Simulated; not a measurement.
# NiF: one candidate of a structure search, part 3 of 3

Aim: relax a trial structure of NiF and see where it ends.

DFT PBE, scalar-relativistic, plane waves, PAW. Earlier steps stand in the parts before.

**4. Relaxation on the finer mesh**

The end of the coarse run is made exact in the group found at a tolerance of 0.06 Å and reduced to its primitive cell.

Contents of input.yaml:

```yaml
crystal:
  lattice:
    - [3.4994343365, 0.0, 0.0]
    - [0.0, 3.4994343365, 0.0]
    - [0.0, 0.0, 4.058695495]
  atoms:
    - { symbol: Ni, position: [0.0, 0.5, 0.9928940561], spin: 1.2 }
    - { symbol: Ni, position: [0.5, 0.0, 0.9928940561], spin: 1.2 }
    - { symbol: F, position: [0.5, 0.5, 0.3288029445] }
    - { symbol: F, position: [0.0, 0.0, 0.6854089532] }
basis:
  ecutwfc: 420
kpoints:
  mp_grid: { grid: [14, 14, 12] }
hamiltonian:
  xc: pbe
scf:
  occupations: { method: gaussian, width: 0.1 }
output:
  forces: true
  stress: true
  eigenvalues: true
  populations: true
magnetization:
  spin_polarized: true
relax:
  adjacent_minimum: "off"
  f_tol: 0.01
  max_steps: 80
  cell: { stress_tol: 0.05 }
```

Launch:

```bash
> dft run input.yaml --threads 1 --pin off --max-ram 2560MiB --backend cpu --events-out ev --progress --plain --runs-dir out
```

Standard output:

```text
Warning: RAYON_NUM_THREADS=1 ignored (pool sized by the plan → 1); use --threads N
Engine: dft, x86_64-unknown-linux-gnu
Pseudopotentials: kind: paw
Pseudopotential: Ni, paw, valence charge 18, recommended cutoff 420 eV (normal), Ni.paw
Pseudopotential: F, paw, valence charge 7, recommended cutoff 420 eV (normal), F.paw
Functional definition: PBE
  parameter kappa = 0.804
  parameter beta = 0.06672455060314922
  exchange = pbe_x(kappa = kappa, mu = beta*pi^2/3)
  correlation = pbe_c(beta = beta)
Crystal: 4 atoms, lattice volume = 49.703 Å³
Basis set: ecut = 420 eV, 953 PW (Γ), exchange–correlation on 48×48×60 points (8 copies of the dense FFT grid, shifted against one another)
Bands: 32, of which v1, the nominal top of the filled ones, is band 25 counted from 1 (24 counted from 0)
Symmetry: 8 space group operations
Space group: P4mm (ITA 99), of the structure as read, at distance tolerance 3.7e-5 Å
Magnetic group: BNS 99.163 (UNI 823), of the structure as read, at distance tolerance 3.7e-5 Å
k-points: 252 of 2352 (time reversal used)
Non-local potential: Ni, projectors of the file, l = 0: 3, l = 1: 2, l = 2: 3, l = 3: 1
Non-local potential: F, projectors of the file, l = 0: 2, l = 1: 2, l = 2: 1
PAW form: soft (Blöchl's): semilocal exchange-correlation on the pseudo side does not see the compensation charge
PAW one-centre angular grid: Ni, 590 points (default); XC on 64 Gauss nodes
PAW one-centre angular grid: F, 110 points (default); XC on 64 Gauss nodes
Initial density: superposition of atomic densities (chi_scale 0.1, normalization cell, long waves kept (reshape's long-wave potential 0.25 eV rms))
Starting moments: Σ|m| = 2.4 μB on 2 of 4 sites
Initial wavefunctions: pseudopotential atomic-orbital guess
Functional: x = pbe(κ = 0.804, μ = 0.2195149727645171), c = pbe(β = 0.06672455060314922)
SCF iter   1: F=—  HF=-13305.149281 eV  |F-HF|=—  |Δ(HF+E_count)|=         —  Δρ=3.96e-1 (↑2.44e-1 ↓3.96e-1)  dr2=1.93e2  dr2_m=3.53e0  M=1.111 μB ∫|m|=1.115 μB  β_m=0.30  ethr=3.10e-3  ⟨swp⟩=5.7  Hψ=62354  notcnv=0
Mixer restart at iter 1: flushing history
preconditioner: auto → Kerker (q_TF=auto, 2.731 Å⁻¹)  [metal: Δε(μ)=0.001 eV  Ē_g=11.158 eV  σ=0.100 eV  W_gap=0.01  n_scr=18 (ndim 8)  ℏωp=30.7 eV  f_vac=0.022  D(μ)=5.38/eV (n_scr^D=80)]
spin=Collinear: Kerker preconditioning applied to the charge; magnetization (m = ρ↑ − ρ↓) channel mixes plain (no charge-response kernel on spin).
SCF iter   2: F=—  HF=-13294.571389 eV  |F-HF|=—  |Δ(HF+E_count)|=    1.06e1  Δρ=4.92e-2 (↑4.92e-2 ↓4.59e-2)  dr2=6.15e0  dr2_m=1.17e-1  M=2.120 μB ∫|m|=2.166 μB  β_m=0.30  ethr=3.10e-3  ⟨swp⟩=4.0  Hψ=47100  notcnv=0  defer=838
SCF iter   3: F=—  HF=-13293.528812 eV  |F-HF|=—  |Δ(HF+E_count)|=    1.04e0  Δρ=4.29e-2 (↑4.29e-2 ↓3.42e-2)  dr2=5.02e0  dr2_m=5.28e-2  M=2.087 μB ∫|m|=2.151 μB  β_m=0.53  ethr=3.10e-3  ⟨swp⟩=2.2  Hψ=27493  notcnv=0  defer=777
SCF iter   4: F=—  HF=-13292.304251 eV  |F-HF|=—  |Δ(HF+E_count)|=    1.22e0  Δρ=2.62e-2 (↑1.88e-2 ↓2.62e-2)  dr2=1.04e0  dr2_m=1.75e-2  M=2.159 μB ∫|m|=2.280 μB  β_m=0.52  ethr=3.10e-3  ⟨swp⟩=3.0  Hψ=31290  notcnv=0  defer=781
SCF iter   5: F=—  HF=-13292.092380 eV  |F-HF|=—  |Δ(HF+E_count)|=   2.12e-1  Δρ=1.86e-2 (↑1.10e-2 ↓1.86e-2)  dr2=4.01e-1  dr2_m=1.41e-2  M=2.188 μB ∫|m|=2.326 μB  β_m=0.76  ethr=2.07e-3  ⟨swp⟩=2.9  Hψ=26406  notcnv=0  defer=759
SCF iter   6: F=—  HF=-13292.149162 eV  |F-HF|=—  |Δ(HF+E_count)|=         —  Δρ=1.18e-2 (↑1.18e-2 ↓9.53e-3)  dr2=1.08e-1  dr2_m=4.00e-3  M=2.245 μB ∫|m|=2.395 μB  β_m=0.76  ethr=8.02e-4  ⟨swp⟩=2.3  Hψ=26711  notcnv=0  defer=759
Mixer restart at iter 6: flushing history
SCF iter   7: F=—  HF=-13292.157137 eV  |F-HF|=—  |Δ(HF+E_count)|=         —  Δρ=1.01e-2 (↑5.89e-3 ↓1.01e-2)  dr2=6.67e-2  dr2_m=3.16e-3  M=2.289 μB ∫|m|=2.443 μB  β_m=0.76  ethr=2.15e-4  ⟨swp⟩=2.1  Hψ=30939  notcnv=0  defer=748
Mixer restart at iter 7: flushing history
SCF iter   8: F=—  HF=-13292.184505 eV  |F-HF|=—  |Δ(HF+E_count)|=   2.74e-2  Δρ=1.48e-2 (↑1.03e-2 ↓1.48e-2)  dr2=1.73e-1  dr2_m=3.03e-3  M=2.221 μB ∫|m|=2.374 μB  β_m=0.49  ethr=1.33e-4  ⟨swp⟩=2.1  Hψ=33583  notcnv=0  defer=736  recentre
SCF iter   9: F=—  HF=-13292.133801 eV  |F-HF|=—  |Δ(HF+E_count)|=   5.07e-2  Δρ=1.93e-3 (↑9.52e-4 ↓1.93e-3)  dr2=3.44e-3  dr2_m=3.47e-4  M=2.264 μB ∫|m|=2.419 μB  β_m=0.65  ethr=1.33e-4  ⟨swp⟩=2.0  Hψ=32354  notcnv=0  defer=738
SCF iter  10: F=—  HF=-13292.134401 eV  |F-HF|=—  |Δ(HF+E_count)|=   6.00e-4  Δρ=1.17e-3 (↑1.01e-3 ↓1.17e-3)  dr2=2.55e-3  dr2_m=4.38e-5  M=2.258 μB ∫|m|=2.414 μB  β_m=0.69  ethr=6.87e-6  ⟨swp⟩=2.4  Hψ=26631  notcnv=0  defer=735
SCF iter  11: F=—  HF=-13292.134744 eV  |F-HF|=—  |Δ(HF+E_count)|=   3.43e-4  Δρ=8.65e-4 (↑5.08e-4 ↓8.65e-4)  dr2=5.50e-4  dr2_m=2.65e-5  M=2.263 μB ∫|m|=2.421 μB  β_m=0.85  ethr=5.10e-6  ⟨swp⟩=2.1  Hψ=23185  notcnv=0  defer=735
SCF iter  12: F=—  HF=-13292.134845 eV  |F-HF|=—  |Δ(HF+E_count)|=   1.01e-4  Δρ=6.29e-4 (↑4.31e-4 ↓6.29e-4)  dr2=3.16e-4  dr2_m=1.11e-5  M=2.265 μB ∫|m|=2.422 μB  β_m=0.78  ethr=1.10e-6  ⟨swp⟩=2.0  Hψ=23451  notcnv=0  defer=737
SCF iter  13: F=—  HF=-13292.134808 eV  |F-HF|=—  |Δ(HF+E_count)|=   3.72e-5  Δρ=1.11e-4 (↑6.63e-5 ↓1.11e-4)  dr2=9.33e-6  dr2_m=7.52e-7  M=2.266 μB ∫|m|=2.422 μB  β_m=0.76  ethr=6.33e-7  ⟨swp⟩=2.0  Hψ=21757  notcnv=0  defer=737
SCF iter  14: F=—  HF=-13292.134789 eV  |F-HF|=—  |Δ(HF+E_count)|=   1.96e-5  Δρ=8.70e-5 (↑2.07e-5 ↓8.70e-5)  dr2=1.87e-6  dr2_m=7.71e-7  M=2.265 μB ∫|m|=2.421 μB  β_m=0.88  ethr=1.87e-8  ⟨swp⟩=2.6  Hψ=27017  notcnv=0  defer=737
SCF iter  15: F=—  HF=-13292.134790 eV  |F-HF|=—  |Δ(HF+E_count)|=   1.34e-6  Δρ=3.96e-5 (↑9.94e-6 ↓3.96e-5)  dr2=5.10e-7  dr2_m=1.56e-7  M=2.265 μB ∫|m|=2.421 μB  β_m=0.94  ethr=3.74e-9  ⟨swp⟩=2.3  Hψ=24477  notcnv=0  defer=737
SCF iter  16: F=—  HF=-13292.134790 eV  |F-HF|=—  |Δ(HF+E_count)|=   5.02e-7  Δρ=2.55e-5 (↑7.55e-6 ↓2.55e-5)  dr2=2.88e-7  dr2_m=5.14e-8  M=2.265 μB ∫|m|=2.421 μB  β_m=0.97  ethr=1.02e-9  ⟨swp⟩=2.1  Hψ=26242  notcnv=0  defer=737
SCF iter  17: F=—  HF=-13292.134790 eV  |F-HF|=—  |Δ(HF+E_count)|=   1.14e-7  Δρ=8.11e-6 (↑2.11e-6 ↓8.11e-6)  dr2=1.36e-8  dr2_m=6.48e-9  M=2.265 μB ∫|m|=2.421 μB  β_m=0.98  ethr=5.76e-10  ⟨swp⟩=2.3  Hψ=25931  notcnv=0  defer=737
SCF iter  18: F=-13292.134790 eV  HF=-13292.134791 eV  |F-HF|=2.02e-8  |Δ(HF+E_count)|=   2.25e-8  Δρ=9.65e-6 (↑3.07e-6 ↓9.65e-6)  dr2=2.85e-8  dr2_m=8.88e-9  M=2.265 μB ∫|m|=2.421 μB  ethr=2.71e-11  ⟨swp⟩=8.3  Hψ=73792  notcnv=0
SCF 1 converged in 18 iterations: F = -13292.134790 eV  dr2 = 2.85e-8
relax step   1: F+E_penalty+E_count = -13292.13479050 eV  Δ(F+E_penalty+E_count) = +0.000e0 eV  max|allowed force component| = 1.647e-2 eV/Å  Δτ_max = 0.0000 Å  P = -0.044 GPa  Ω = 49.703 Å³  (18 SCF iters, dr2 threshold 1.00e-7 eV, accepted)
[... from here on, the SCF cycles and remarks between the steps are left out ...]
relax step   2: F+E_penalty+E_count = -13292.13456219 eV  Δ(F+E_penalty+E_count) = +2.283e-4 eV  max|allowed force component| = 1.507e-2 eV/Å  Δτ_max = 0.0044 Å  P = -0.084 GPa  Ω = 49.834 Å³  energy of the carried Pulay correction = -4.334e-4 eV  (9 SCF iters, dr2 threshold 5.22e-8 eV, accepted)
relax step   3: F+E_penalty+E_count = -13292.13426582 eV  Δ(F+E_penalty+E_count) = +2.964e-4 eV  max|allowed force component| = 3.591e-2 eV/Å  Δτ_max = 0.0145 Å  P = +0.225 GPa  Ω = 50.004 Å³  energy of the carried Pulay correction = -9.915e-4 eV  (15 SCF iters, dr2 threshold 6.87e-8 eV, accepted)
relax step   4: F+E_penalty+E_count = -13292.13404686 eV  Δ(F+E_penalty+E_count) = +2.190e-4 eV  max|allowed force component| = 9.193e-3 eV/Å  Δτ_max = 0.0033 Å  P = -0.071 GPa  Ω = 50.112 Å³  energy of the carried Pulay correction = -1.343e-3 eV  (10 SCF iters, dr2 threshold 1.38e-7 eV, accepted)
relax step   5: F+E_penalty+E_count = -13292.13428896 eV  Δ(F+E_penalty+E_count) = -2.421e-4 eV  max|allowed force component| = 7.087e-3 eV/Å  Δτ_max = 0.0016 Å  P = -0.022 GPa  Ω = 50.045 Å³  energy of the carried Pulay correction = -1.125e-3 eV  (10 SCF iters, dr2 threshold 1.89e-8 eV, accepted)
relax step   6: F+E_penalty+E_count = -13292.13446888 eV  Δ(F+E_penalty+E_count) = -1.799e-4 eV  max|allowed force component| = 4.659e-3 eV/Å  Δτ_max = 0.0019 Å  P = +0.019 GPa  Ω = 49.997 Å³  energy of the carried Pulay correction = -9.671e-4 eV  (17 SCF iters, accepted)
relax step   7: F+E_penalty+E_count = -13292.13562655 eV  Δ(F+E_penalty+E_count) = -1.158e-3 eV  max|allowed force component| = 4.482e-3 eV/Å  Δτ_max = 0.0000 Å  P = +0.057 GPa  Ω = 49.997 Å³  stress off target by 1.14e-1 GPa  SCF on the basis re-selected at this cell (its energy is not comparable with the rows above)  (10 SCF iters)
relax step   8: F+E_penalty+E_count = -13292.13487481 eV  Δ(F+E_penalty+E_count) = +7.517e-4 eV  max|allowed force component| = 1.049e-2 eV/Å  Δτ_max = 0.0213 Å  P = +0.031 GPa  Ω = 50.242 Å³  energy of the carried Pulay correction = -8.052e-4 eV  (14 SCF iters, dr2 threshold 3.25e-8 eV, accepted)
relax step   9: F+E_penalty+E_count = -13292.13503078 eV  Δ(F+E_penalty+E_count) = -1.560e-4 eV  max|allowed force component| = 7.280e-4 eV/Å  Δτ_max = 0.0092 Å  P = +0.001 GPa  Ω = 50.223 Å³  energy of the carried Pulay correction = -7.401e-4 eV  (13 SCF iters, dr2 threshold 2.09e-8 eV, accepted)
relax step  10: F+E_penalty+E_count = -13292.13578553 eV  Δ(F+E_penalty+E_count) = -7.547e-4 eV  max|allowed force component| = 7.527e-4 eV/Å  Δτ_max = 0.0000 Å  P = +0.012 GPa  Ω = 50.223 Å³  stress off target by 5.85e-2 GPa  SCF on the basis re-selected at this cell (its energy is not comparable with the rows above)  (10 SCF iters)
relax step  11: F+E_penalty+E_count = -13292.13555824 eV  Δ(F+E_penalty+E_count) = +2.273e-4 eV  max|allowed force component| = 2.022e-3 eV/Å  Δτ_max = 0.0038 Å  P = -0.005 GPa  Ω = 50.304 Å³  energy of the carried Pulay correction = -2.587e-4 eV  (13 SCF iters, dr2 threshold 8.56e-9 eV, accepted)
relax step  12: F+E_penalty+E_count = -13292.13525538 eV  Δ(F+E_penalty+E_count) = +3.029e-4 eV  max|allowed force component| = 8.931e-3 eV/Å  Δτ_max = 0.0051 Å  P = -0.069 GPa  Ω = 50.395 Å³  energy of the carried Pulay correction = -5.554e-4 eV  (17 SCF iters, rejected (line search))
relax step  13: F+E_penalty+E_count = -13292.13546955 eV  Δ(F+E_penalty+E_count) = +8.869e-5 eV  max|allowed force component| = 4.799e-3 eV/Å  Δτ_max = 0.0036 Å  P = +0.040 GPa  Ω = 50.333 Å³  energy of the carried Pulay correction = -3.525e-4 eV  (18 SCF iters, accepted)
relax step  14: F+E_penalty+E_count = -13292.13584693 eV  Δ(F+E_penalty+E_count) = -3.774e-4 eV  max|allowed force component| = 4.817e-3 eV/Å  Δτ_max = 0.0000 Å  P = +0.043 GPa  Ω = 50.333 Å³  stress off target by 6.65e-2 GPa  SCF on the basis re-selected at this cell (its energy is not comparable with the rows above)  (10 SCF iters)
relax step  15: F+E_penalty+E_count = -13292.13562309 eV  Δ(F+E_penalty+E_count) = +2.238e-4 eV  max|allowed force component| = 6.169e-4 eV/Å  Δτ_max = 0.0014 Å  P = -0.008 GPa  Ω = 50.407 Å³  energy of the carried Pulay correction = -2.361e-4 eV  (10 SCF iters, dr2 threshold 1.11e-8 eV, accepted)
relax step  16: F+E_penalty+E_count = -13292.13586862 eV  Δ(F+E_penalty+E_count) = -2.455e-4 eV  max|allowed force component| = 6.348e-4 eV/Å  Δτ_max = 0.0000 Å  P = -0.007 GPa  Ω = 50.407 Å³  stress off target by 1.32e-2 GPa  SCF on the basis re-selected at this cell (its energy is not comparable with the rows above)  (11 SCF iters)
basis re-selected at this cell: Δ(F+E_penalty+E_count) = -2.455e-4 eV, ΔP = +0.001 GPa vs the last step (what re-selecting the basis moved, of the pressure what is left beyond the Pulay correction that the steps carried, after the strain that the cell walked since its last selection, with what the two solves' SCF thresholds leave and, on support functions, any second-order correction that the steps lacked; it is no measure of the basis error at this ecutwfc). This SCF's stress stands 1.32e-2 GPa from its target on what of the cell is left free (relax.cell.stress_tol is 5.00e-2 GPa) and its largest allowed force component is 6.35e-4 eV/Å (relax.f_tol is 1.00e-2 eV/Å): within both
SCF converged after 11 iterations
Magnetization: 2.2670 μB (26.1335 up, 23.8665 down)
Absolute magnetization: 2.4254 μB (∫|ρ↑−ρ↓|, with the PAW one-centre terms)
Spin contamination: 0.0273 ħ² per cell (⟨S²⟩ above its minimum at these occupations)
Per-site moments (μB) at R_I (Å): [(1.0930165517530444, 0.8903631283989294), (1.0930165517530441, 0.8903631283989294), (0.037475845676973256, 0.9089698499173708), (0.06701075514092378, 0.8903631283989294)]
Free energy (F): -13292.135869 eV
Harris-Foulkes:  -13292.135869 eV  (|F-HF|=0.00e0)
Internal energy: -13292.087643 eV  (E = F + TS)
E sigma→0 (E₀):  -13292.111756 eV
Entropy (-TS):   -0.048226 eV (-12.056 meV/atom)
Fermi energy:    8.720845 eV
--- Per-component energies (eV) ---
  E_band       = -924.154243
  E_kinetic    = 971.643003
  E_local      = -10366.758191  (includes V_loc(G=0)·N_el)
  E_nonlocal   = 1446.451308
  E_hartree    = 4328.059574
  E_xc         = -321.550235
  E_vxc        = -412.923357  (∫ρ·V_xc dr)
  E_paw        = -3680.300091  (= ΣΔE_a)
  E_vpaw       = -1218.691447  (= ΣTr[D̂ρ^β])
  E_aug_tail   = 0.005221  (compensation charges beyond the density's cutoff)
  E_ewald      = -5669.638232
  E_smearing   = -0.048226  (= −TS)
  E_closure    = -0.000000  (closes the sum)
  Σ components = -13292.135869   (vs F -13292.135869, Δ=0.00e0)
--- Forces (eV/Å), atoms counted from 1 ---
  atom   1  Ni     0.00000000    -0.00000000    -0.00021246
  atom   2  Ni     0.00000000     0.00000000    -0.00021246
  atom   3  F     -0.00000000     0.00000000    -0.00020815
  atom   4  F      0.00000000     0.00000000     0.00063536
  max |Σ_I F_I| component: 2.30e-6 eV/Å
--- Stress (GPa, compression-positive) ---
       -0.013241       0.000000       0.000000
        0.000000      -0.013241       0.000000
        0.000000       0.000000       0.005801
  P = ⅓ Tr σ = -0.0069 GPa (-0.069 kbar)
--- Band table (eV; the first three rows and the last of 504) ---
  k-point 0 ↑: bands = ["-94.8208", "-94.7948", "-55.3676", "-55.3676", "-55.1888", "-55.1888", "-55.1459", "-55.1213", "-15.4312", "-14.8343", "1.8814", "2.8130", "2.8130", "3.0069", "3.3593", "3.3593", "5.2365", "6.3018", "6.4712", "7.2636", "7.3558", "7.3962", "7.3962", "7.5746", "7.5746", "7.7698", "8.2760", "14.5537", "17.1279", "17.1279", "17.9309", "20.0536"]
[... 3 lines left out ...]
--- Relaxed structure (12 steps of the walk, 11 accepted, 4 SCFs on fresh bases) ---
  F+E_penalty+E_count = -13292.13586862 eV   max|allowed force component| = 6.348e-4 eV/Å   (the final SCF, on the basis selected at the relaxed cell)
  cell:  # Å, volume = 50.4069 Å³
    - [3.4836823420740473, -8.243775408261178e-33, 1.456764750643785e-17]
    - [-8.243775408261178e-33, 3.4836823420740473, -2.8412490940658694e-32]
    - [1.6895772179643896e-17, -3.2953225548422795e-32, 4.153487285270137]
  atoms:
    - { symbol: Ni, position: [5.843820404384252e-19, 0.5, 0.9954873991014632] }
    - { symbol: Ni, position: [0.5, 1.1230674488654491e-33, 0.9954873991014632] }
    - { symbol: F, position: [0.5, 0.5, 0.32044238970560673] }
    - { symbol: F, position: [7.151973030158259e-19, -2.7225356379081216e-33, 0.6885828219914671] }
--- Löwdin populations: 4 sites ---
  site symbol       q [e]    m [muB]
     0     Ni     17.2726     1.0943
     1     Ni     17.2726     1.0943
     2      F      7.5890     0.0460
     3      F      7.5697     0.0782
  spilling = 0.005921 (of n_electrons = 50.000000)
```

It took 27 min on 1 thread of Intel Xeon at 2.70GHz, shared host; peak memory 0.94 GiB.

Step by step:

```
step  E - E(step 1) (eV/cell)  largest force component (eV/Å)  pressure (GPa)  volume (Å³)
   1                   0.0000                          0.0165           -0.04        49.70
   2                   0.0002                          0.0151           -0.08        49.83
   3                   0.0005                          0.0359            0.23        50.00
   4                   0.0007                          0.0092           -0.07        50.11
   5                   0.0005                          0.0071           -0.02        50.05
   6                   0.0003                          0.0047            0.02        50.00
   7                  -0.0008                          0.0045            0.06        50.00
   8                  -0.0001                          0.0105            0.03        50.24
   9                  -0.0002                          0.0007            0.00        50.22
  10                  -0.0010                          0.0008            0.01        50.22
  11                  -0.0008                          0.0020            0.00        50.30
  12                  -0.0005                          0.0089           -0.07        50.40
  13                  -0.0007                          0.0048            0.04        50.33
  14                  -0.0011                          0.0048            0.04        50.33
  15                  -0.0008                          0.0006           -0.01        50.41
  16                  -0.0011                          0.0006           -0.01        50.41
```

Step 1 is the start. Steps 7, 10, 14, 16 each repeat the geometry before them on a plane-wave basis chosen anew, so the energy can jump there without any move. Step 12 was tried and not accepted.

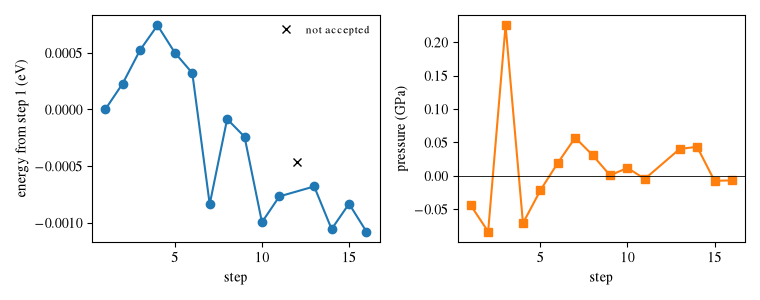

Energy and pressure along the relaxation.

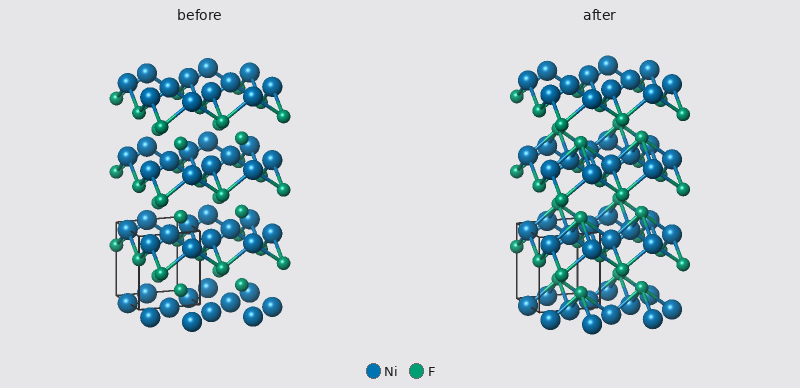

Before and after, at one scale.

|  | before | after | change |
| --- | --- | --- | --- |
| a (Å) | 3.499 | 3.484 | -0.5 % |
| b (Å) | 3.499 | 3.484 | -0.5 % |
| c (Å) | 4.059 | 4.153 | +2.3 % |
| volume (Å³/atom) | 12.43 | 12.60 | +1.4 % |
| shortest distance (Å) | 2.149 | 2.158 | +0.4 % |
| space group (0.01 Å) | P4mm | P4mm | same |

Forces and stress were held to the start's 8 operations: a distortion of lower symmetry was not tested.

By site:

```tsv
atom	moment in the atom's sphere (μB)	Löwdin electrons
Ni1	1.09	17.27
Ni2	1.09	17.27
F3	0.04	7.59
F4	0.07	7.57
```

The Löwdin counts miss 0.30 of the 50 electrons, which the atomic orbitals do not span, so they are no charges.

**5. Summary of results**

This closing draws on all 3 parts. Changes of volume or cell count from the first structure of part 1.

| quantity | value |
| --- | --- |
| symmetry at the end (tolerance 0.05 Å) | space group P4mm (No. 99) |
| conventional cell | a = 3.484 Å, b = 3.484 Å, c = 4.153 Å, α = 90.00°, β = 90.00°, γ = 90.00° |
| volume | 12.60 Å³/atom |
| energy over the elements (uncorrected; H, N, O, F and Cl as molecules) | -0.37 eV/atom |
| gap on the mesh | none (metal) |
| total moment | 2.27 μB/cell |

In words: The space group P4mm (No. 99) is kept, and the volume per atom grows by 16.3 % from the first guess. It lies below the elements, which doesn't yet make it stable: competing phases were not computed in this session. No finished test with a distortion of lower symmetry is shown, so the end may be a saddle point. Other magnetic orders were not searched.
